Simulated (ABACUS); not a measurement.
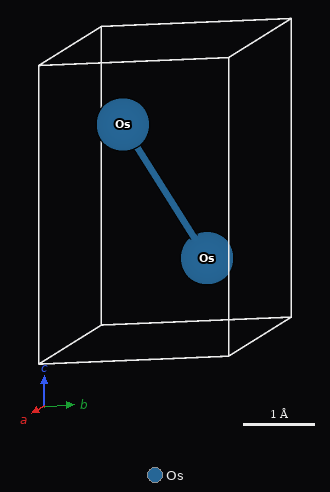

Fig. 1: The structure (ball-and-stick view of the cell of the calculation, seen slightly off an axis). Near neighbours in the crystal (not all of them lie inside the picture): Os has 12 Os at 2.68 to 2.73 Å.

Band-structure run of Os

System: Os (P6₃/mmc, 2 atoms in the cell).
Method: Kohn-Sham DFT of a periodic cell, r2SCAN, SG15 ONCV 1.2 PBE, no spin polarisation (ABACUS 3.10.1).

The structure derives from an entry of the Crystallography Open Database. It belongs to a series of runs on one base structure; here: bands on the converged density.

## Input
```
INPUT_PARAMETERS
suffix              Os
calculation         nscf
basis_type          lcao
pseudo_dir          ./
orbital_dir         ./
symmetry            -1
dft_functional      MGGA_X_R2SCAN+MGGA_C_R2SCAN
ecutwfc             100.0
pseudo_rcut         10
nspin               1
nbands              26
ks_solver           genelpa
smearing_method     fd
smearing_sigma      0.00367493
scf_thr             1e-07
scf_nmax            100
mixing_type         broyden
mixing_beta         0.7
mixing_tau          1
init_chg            file
out_band            1
```

## File STRU
```
ATOMIC_SPECIES
Os 190.2300 Os_ONCV_PBE-1.2.upf

NUMERICAL_ORBITAL
Os_confined-atom_7au_3s2p2d1f.orb

LATTICE_CONSTANT
1.8897261246

LATTICE_VECTORS
2.7341000000 0.0000000000 0.0000000000
-1.3670500000 2.3678000565 0.0000000000
0.0000000000 0.0000000000 4.3197000000

ATOMIC_POSITIONS
Direct

Os
0.0
2
0.6666666667 0.3333333333 0.7500000000 1 1 1
0.3333333333 0.6666666667 0.2500000000 1 1 1
```

## File KPT
```
K_POINTS
12
Line
0.00000000 0.00000000 0.00000000 10 // G
0.50000000 0.00000000 0.00000000 10 // M
0.33333333 0.33333333 0.00000000 10 // K
0.00000000 0.00000000 0.00000000 10 // G
0.00000000 0.00000000 0.50000000 10 // A
0.50000000 0.00000000 0.50000000 10 // L
0.33333333 0.33333333 0.50000000 10 // H
0.00000000 0.00000000 0.50000000 1 // A
0.50000000 0.00000000 0.50000000 10 // L
0.50000000 0.00000000 0.00000000 1 // M
0.33333333 0.33333333 0.00000000 10 // K
0.33333333 0.33333333 0.50000000 1 // H
```

Launched with:
```bash
OMP_NUM_THREADS=1 mpirun -np 4 abacus > log
```

## The program's output
```
ABACUS v3.10.1

               Atomic-orbital Based Ab-initio Computation at UStc

 ------------------------------------------------------------------------------------

 READING GENERAL INFORMATION
                           global_out_dir = OUT.Os/
                           global_in_card = INPUT
                               pseudo_dir = ./
                              orbital_dir = ./
                                    DSIZE = 4
                                    GSIZE = 1

 READING UNITCELL INFORMATION
                                    ntype = 1
                  lattice constant (Bohr) = 1.88973
              lattice constant (Angstrom) = 1

 READING ATOM TYPE 1
                               atom label = Os
                      L=0, number of zeta = 3
                      L=1, number of zeta = 2
                      L=2, number of zeta = 2
                      L=3, number of zeta = 1
             number of atom for this type = 2

                        TOTAL ATOM NUMBER = 2
DIRECT COORDINATES
    atom                   x                   y                   z     mag                  vx                  vy                  vz
taud_Os1            0.6666666667        0.3333333333        0.7500000000  0.0000        0.0000000000        0.0000000000        0.0000000000
taud_Os2            0.3333333333        0.6666666667        0.2500000000  0.0000        0.0000000000        0.0000000000        0.0000000000

                          Volume (Bohr^3) = 188.716
                             Volume (A^3) = 27.9648

 Lattice vectors: (Cartesian coordinate: in unit of a_0)
              +2.7341                  +0                  +0
             -1.36705             +2.3678                  +0
                   +0                  +0             +4.3197
 Reciprocal vectors: (Cartesian coordinate: in unit of 2 pi/a_0)
            +0.365751           +0.211166                  -0
                   -0           +0.422333                  -0
                   +0                  -0           +0.231498
 The esolver type has been set to : ksdft_lcao

                PAO radial cut off (Bohr) = 10

 Read in pseudopotential file is Os_ONCV_PBE-1.2.upf
                     pseudopotential type = NC
          exchange-correlation functional = PBE
                 nonlocal core correction = 0
                        valence electrons = 16
                                     lmax = 3
                           number of zeta = 0
                     number of projectors = 8
                           L of projector = 0
                           L of projector = 0
                           L of projector = 1
                           L of projector = 1
                           L of projector = 2
                           L of projector = 2
                           L of projector = 3
                           L of projector = 3
 XC functional updated to : MGGA_X_R2SCAN+MGGA_C_R2SCAN
          exchange-correlation functional = MGGA_X_R2SCAN+MGGA_C_R2SCAN
     initial pseudo atomic orbital number = 0

 SETUP THE ELECTRONS NUMBER
            electron number of element Os = 16
      total electron number of element Os = 32
            AUTOSET number of electrons:  = 32
                           occupied bands = 16
                                   NLOCAL = 52
                                   NBANDS = 26
                                   NBANDS = 26
                                   NLOCAL = 52

%%%%%%%%%%%%%%%%%%%%%%%%%%%%%%%%%%%%%%%%%%%%%%%%%%%%%%%%%%%%%%%%%%%%%%%%%%%%%%%%%%%%%%%%%%%%%%%%%%%%%%%%%%
 Warning: the number of valence electrons in pseudopotential > 8 for Os: [Xe] 4f14 5d6 6s2
 Pseudopotentials with additional electrons can yield (more) accurate outcomes, but may be less efficient.
 If you're confident that your chosen pseudopotential is appropriate, you can safely ignore this warning.
%%%%%%%%%%%%%%%%%%%%%%%%%%%%%%%%%%%%%%%%%%%%%%%%%%%%%%%%%%%%%%%%%%%%%%%%%%%%%%%%%%%%%%%%%%%%%%%%%%%%%%%%%%

 SETUP THE PLANE WAVE BASIS
 energy cutoff for charge/potential (unit:Ry) = 400
            fft grid for charge/potential = [ 36, 36, 54 ]
                        fft grid division = [ 4, 4, 2 ]
        big fft grid for charge/potential = [ 9, 9, 27 ]
                                     nbxx = 567
                                     nrxx = 18144

 SETUP PLANE WAVES FOR CHARGE/POTENTIAL
                    number of plane waves = 25563
                         number of sticks = 745

 PARALLEL PW FOR CHARGE/POTENTIAL
     PROC   COLUMNS(POT)             PW
        1            186           6390
        2            186           6390
        3            186           6390
        4            187           6393
 --------------- sum -------------------
        4            745          25563
                            number of |g| = 1136
                                  max |g| = 36.1754
                                  min |g| = 0.535095

----------- Double Check Mixing Parameters Begin ------------
mixing_type: broyden
mixing_beta: 0.7
mixing_gg0: 1
mixing_gg0_min: 0.1
mixing_ndim: 8
----------- Double Check Mixing Parameters End ------------

 SETUP K-POINTS
                                    nspin = 1
                                   nkstot = 93
K-POINTS DIRECT COORDINATES
 KPOINTS    DIRECT_X    DIRECT_Y    DIRECT_Z  WEIGHT
       1  0.00000000  0.00000000  0.00000000  1.0000
       2  0.05000000  0.00000000  0.00000000  1.0000
       3  0.10000000  0.00000000  0.00000000  1.0000
       4  0.15000000  0.00000000  0.00000000  1.0000
       5  0.20000000  0.00000000  0.00000000  1.0000
       6  0.25000000  0.00000000  0.00000000  1.0000
       7  0.30000000  0.00000000  0.00000000  1.0000
       8  0.35000000  0.00000000  0.00000000  1.0000
       9  0.40000000  0.00000000  0.00000000  1.0000
      10  0.45000000  0.00000000  0.00000000  1.0000
      11  0.50000000  0.00000000  0.00000000  1.0000
      12  0.48333333  0.03333333  0.00000000  1.0000
      13  0.46666667  0.06666667  0.00000000  1.0000
      14  0.45000000  0.10000000  0.00000000  1.0000
      15  0.43333333  0.13333333  0.00000000  1.0000
      16  0.41666666  0.16666666  0.00000000  1.0000
      17  0.40000000  0.20000000  0.00000000  1.0000
      18  0.38333333  0.23333333  0.00000000  1.0000
      19  0.36666666  0.26666666  0.00000000  1.0000
      20  0.35000000  0.30000000  0.00000000  1.0000
      21  0.33333333  0.33333333  0.00000000  1.0000
      22  0.30000000  0.30000000  0.00000000  1.0000
      23  0.26666666  0.26666666  0.00000000  1.0000
      24  0.23333333  0.23333333  0.00000000  1.0000
      25  0.20000000  0.20000000  0.00000000  1.0000
      26  0.16666666  0.16666666  0.00000000  1.0000
      27  0.13333333  0.13333333  0.00000000  1.0000
      28  0.10000000  0.10000000  0.00000000  1.0000
      29  0.06666667  0.06666667  0.00000000  1.0000
      30  0.03333333  0.03333333  0.00000000  1.0000
[... 63 further k points ...]

           k-point number in this process = 93
       minimum distributed K point number = 93

[... K-POINTS CARTESIAN COORDINATES: 93 rows ...]

[... K-POINTS DIRECT COORDINATES: 93 rows ...]

 SETUP PLANE WAVES FOR WAVE FUNCTIONS
     energy cutoff for wavefunc (unit:Ry) = 100
              fft grid for wave functions = [ 36, 36, 54 ]
                    number of plane waves = 4115
                         number of sticks = 211

 PARALLEL PW FOR WAVE FUNCTIONS
     PROC   COLUMNS(POT)             PW
        1             53           1029
        2             53           1031
        3             53           1031
        4             52           1024
 --------------- sum -------------------
        4            211           4115

 SET NONLOCAL PSEUDOPOTENTIAL PROJECTORS
 max number of nonlocal projetors among all species is 8

 -------------------------------------------
 NONSELF-CONSISTENT
 -------------------------------------------

 SETUP SEARCHING RADIUS FOR PROGRAM TO SEARCH ADJACENT ATOMS
                  longest orb rcut (Bohr) = 7
   longest nonlocal projector rcut (Bohr) = 2.64
                     search radius (Bohr) = 19.3
              searching radius is (Bohr)) = 19.3
         searching radius unit is (Bohr)) = 1.89
                         PeriodicBoundary = 1
                        Radius(unit:lat0) = 10.2
                                   glayer = [ 6, 6, 4 ]
                             glayer_minus = [ 5, 5, 3 ]

Find the coordinate range of the input atom(unit:lat0).
                                  min_tau = [ -20.5, -11, -11.9 ]
                                  max_tau = [ 21.9, 13.4, 16.2 ]
                                BoxNumber = [ 11, 11, 7 ]

 SETUP EXTENDED REAL SPACE GRID FOR GRID INTEGRATION
                          real space grid = [ 36, 36, 54 ]
                 big cell numbers in grid = [ 9, 9, 27 ]
             meshcell numbers in big cell = [ 4, 4, 2 ]
                        extended fft grid = [ 15, 15, 24 ]
                dimension of extened grid = [ 40, 40, 76 ]
                            UnitCellTotal = 75
              Atom number in sub-FFT-grid = 2
    Local orbitals number in sub-FFT-grid = 52
                                ParaV.nnr = 76726
                                 init_chg = file
 try to read charge from file
 Read in the charge density: OUT.Os//Os-CHARGE-DENSITY.restart
 try to read kinetic energy density from file
 Read in the kinetic energy density: OUT.Os//Os-TAU-DENSITY.restart

 LCAO ALGORITHM --------------- ION=   1  ELEC=   1--------------------------------
[... levels at 93 k points of this process ...]

 Density error is 0.00000000000
----------------------------------------------------------
     Energy           Rydberg                 eV
----------------------------------------------------------
 E_KohnSham     -368.1381230361      -5008.7761243165
 E_KS(sigma->0) -368.1378986426      -5008.7730712860
 E_Harris       -368.1381230361      -5008.7761243165
 E_band         -11.7672735433       -160.1019701130
 E_one_elec     -50.9009488254       -692.5429376314
 E_Hartree      45.7573281388        622.5603879432
 E_xc           -38.2343928242       -520.2056019799
 E_Ewald        -324.7596607383      -4418.5818665874
 E_entropy(-TS) -0.0004487870        -0.0061060610
 E_descf        0.0000000000         0.0000000000
 E_exx          0.0000000000         0.0000000000
 E_Fermi        1.9193896989         26.1146365871
----------------------------------------------------------

 charge density convergence is achieved
 final etot is -5008.7761243 eV
 EFERMI = 26.114636587 eV

 STATE ENERGY(eV) AND OCCUPATIONS    NSPIN == 1
 1/93 kpoint (Cartesian) = 0.0000 0.0000 0.0000 (807 pws)
       1       -63.1830      0.0215054
       2       -63.0548      0.0215054
       3       -22.1884      0.0215054
       4       -21.1553      0.0215054
       5       -21.1553      0.0215054
       6       -20.9649      0.0215054
       7       -20.9649      0.0215054
       8       -20.9365      0.0215054
       9        14.5322      0.0215054
      10        17.8972      0.0215054
      11        22.9694      0.0215054
      12        22.9694      0.0215054
      13        23.2269      0.0215054
      14        23.8524      0.0215054
      15        23.8524      0.0215054
      16        24.4885      0.0215054
      17        24.4885      0.0215054
      18        25.9929      0.0197727
      19        27.9098    5.49494e-18
      20        27.9098    5.49494e-18
      21        35.5902    1.06834e-84
      22        40.1992        0.00000
      23        42.5719        0.00000
      24        43.8548        0.00000
      25        48.9025        0.00000
      26        48.9025        0.00000

 2/93 kpoint (Cartesian) = 0.018288 0.010558 0.0000 (805 pws)
       1       -63.1807      0.0215054
       2       -63.0540      0.0215054
       3       -22.1793      0.0215054
       4       -21.1751      0.0215054
       5       -21.1620      0.0215054
       6       -20.9858      0.0215054
       7       -20.9676      0.0215054
       8       -20.9409      0.0215054
       9        14.6404      0.0215054
      10        17.9929      0.0215054
      11        22.6977      0.0215054
      12        23.0613      0.0215054
      13        23.4643      0.0215054
      14        23.7818      0.0215054
      15        23.9358      0.0215054
      16        24.3601      0.0215054
      17        24.4117      0.0215054
      18        25.4850      0.0215053
      19        27.9648    1.83066e-18
      20        28.5714    9.84252e-24
      21        35.5845    1.19799e-84
      22        40.4172        0.00000
      23        42.7031        0.00000
      24        44.0357        0.00000
      25        48.3820        0.00000
      26        48.4755        0.00000

 3/93 kpoint (Cartesian) = 0.036575 0.021117 0.0000 (810 pws)
       1       -63.1741      0.0215054
       2       -63.0516      0.0215054
       3       -22.1521      0.0215054
       4       -21.2324      0.0215054
       5       -21.1813      0.0215054
       6       -21.0457      0.0215054
       7       -20.9757      0.0215054
       8       -20.9542      0.0215054
       9        14.9577      0.0215054
      10        18.2653      0.0215054
      11        22.2908      0.0215054
      12        23.3347      0.0215054
      13        23.5652      0.0215054
      14        23.8263      0.0215054
      15        23.8394      0.0215054
      16        24.1855      0.0215054
      17        24.2036      0.0215054
      18        24.8689      0.0215054
      19        28.1083    1.03718e-19
      20        29.7914    2.49107e-34
      21        35.5502    2.37688e-84
      22        41.0311        0.00000
      23        43.0786        0.00000
      24        44.5688        0.00000
      25        47.0117        0.00000
      26        47.1666        0.00000

 4/93 kpoint (Cartesian) = 0.054863 0.031675 0.0000 (814 pws)
       1       -63.1637      0.0215054
       2       -63.0479      0.0215054
       3       -22.1080      0.0215054
       4       -21.3217      0.0215054
       5       -21.2106      0.0215054
       6       -21.1378      0.0215054
       7       -20.9889      0.0215054
       8       -20.9763      0.0215054
       9        15.4613      0.0215054
      10        18.6613      0.0215054
      11        21.8793      0.0215054
      12        22.9800      0.0215054
      13        23.3056      0.0215054
      14        23.7821      0.0215054
      15        23.9140      0.0215054
      16        24.2266      0.0215054
      17        24.5312      0.0215054
      18        24.5972      0.0215054
      19        28.2952    2.46635e-21
      20        31.1441    4.43885e-46
      21        35.4553    1.58754e-83
      22        41.8481        0.00000
      23        43.5100        0.00000
      24        45.2326        0.00000
      25        45.6447        0.00000
      26        46.0088        0.00000

 5/93 kpoint (Cartesian) = 0.073150 0.042233 0.0000 (816 pws)
       1       -63.1503      0.0215054
       2       -63.0436      0.0215054
       3       -22.0494      0.0215054
       4       -21.4342      0.0215054
       5       -21.2514      0.0215054
       6       -21.2466      0.0215054
       7       -21.0073      0.0215054
       8       -21.0063      0.0215054
       9        16.1081      0.0215054
      10        19.0608      0.0215054
      11        21.5727      0.0215054
      12        22.0916      0.0215054
      13        23.0611      0.0215054
      14        23.5918      0.0215054
      15        24.2699      0.0215054
      16        24.3894      0.0215054
      17        24.7300      0.0215054
      18        25.1558      0.0215054
      19        28.4850    5.54139e-23
      20        32.5366    3.56860e-58
      21        35.2877    4.52771e-82
      22        42.0041        0.00000
      23        43.2348        0.00000
      24        44.7253        0.00000
      25        45.0418        0.00000
      26        45.3984        0.00000

 6/93 kpoint (Cartesian) = 0.091438 0.052792 0.0000 (818 pws)
       1       -63.1349      0.0215054
       2       -63.0394      0.0215054
       3       -21.9792      0.0215054
       4       -21.5587      0.0215054
       5       -21.3743      0.0215054
       6       -21.2856      0.0215054
       7       -21.0466      0.0215054
       8       -21.0264      0.0215054
       9        16.8274      0.0215054
      10        19.2657      0.0215054
      11        21.2856      0.0215054
      12        21.5169      0.0215054
      13        22.9520      0.0215054
      14        23.2740      0.0215054
      15        24.0298      0.0215054
      16        25.1314      0.0215054
      17        25.3666      0.0215054
      18        25.8334      0.0214281
      19        28.6525    1.94554e-24
      20        33.9195    3.46811e-70
      21        35.0753    3.17330e-80
      22        40.6840        0.00000
      23        42.3391        0.00000
      24        43.2612        0.00000
      25        45.9871        0.00000
      26        46.0549        0.00000

[... levels at 87 further k points ...]

 --------------------------------------------
 !FINAL_ETOT_IS -5008.776124316477 eV
 --------------------------------------------

 Output bands in file: OUT.Os/BANDS_1.dat
```

## Standard output
```
ABACUS v3.10.1

               Atomic-orbital Based Ab-initio Computation at UStc

 dft_functional readin is: MGGA_X_R2SCAN+MGGA_C_R2SCAN
 dft_functional in pseudopot file is: PBE
 Please make sure this is what you need

%%%%%%%%%%%%%%%%%%%%%%%%%%%%%%%%%%%%%%%%%%%%%%%%%%%%%%%%%%%%%%%%%%%%%%%%%%%%%%%%%%%%%%%%%%%%%%%%%%%%%%%%%
 Warning: the number of valence electrons in pseudopotential > 8 for Os: [Xe] 4f14 5d6 6s2
 Pseudopotentials with additional electrons can yield (more) accurate outcomes, but may be less efficient.
 If you're confident that your chosen pseudopotential is appropriate, you can safely ignore this warning.
%%%%%%%%%%%%%%%%%%%%%%%%%%%%%%%%%%%%%%%%%%%%%%%%%%%%%%%%%%%%%%%%%%%%%%%%%%%%%%%%%%%%%%%%%%%%%%%%%%%%%%%%%

 UNIFORM GRID DIM        : 36 * 36 * 54
 UNIFORM GRID DIM(BIG)   : 9 * 9 * 27
func,idMGGA_X_R2SCAN 497
func,idMGGA_C_R2SCAN 498
 ---------------------------------------------------------
 ---------------------------------------------------------
 SPIN    KPOINTS         PROCESSORS  THREADS     NBASE
 1       93              4           4           52
 ---------------------------------------------------------
 Use Systematically Improvable Atomic bases
 ---------------------------------------------------------
 ELEMENT ORBITALS        NBASE       NATOM       XC
 Os      3s2p2d1f-7au    26          2
 ---------------------------------------------------------
 Initial plane wave basis and FFT box
 ---------------------------------------------------------
 -------------------------------------------
 NONSELF-CONSISTENT :
 -------------------------------------------
 START CHARGE      : file
 ITER       ETOT/eV          EDIFF/eV         DRHO         DKIN     TIME/s
 GE1     -5.00877612e+03   0.00000000e+00   0.0000e+00   0.0000e+00   1.28
```

## Key numbers

| quantity | value |
| --- | --- |
| outcome | converged |
| space group (tolerance 0.01 Å) | P6₃/mmc (194) |
| electrons treated | 32 |
| Fermi energy of the self-consistent step | 26.035 eV |
| hardware | 4 threads of AMD EPYC (Zen 3), 16 GiB of memory available, shared host |
| wall time | 1.9 s (CPU time 7 s) |
| peak memory | 0.36 GiB |

## Remarks

Points of doubt noted for this run: home made orbitals. Spin–orbit coupling is left out, which matters for Os.
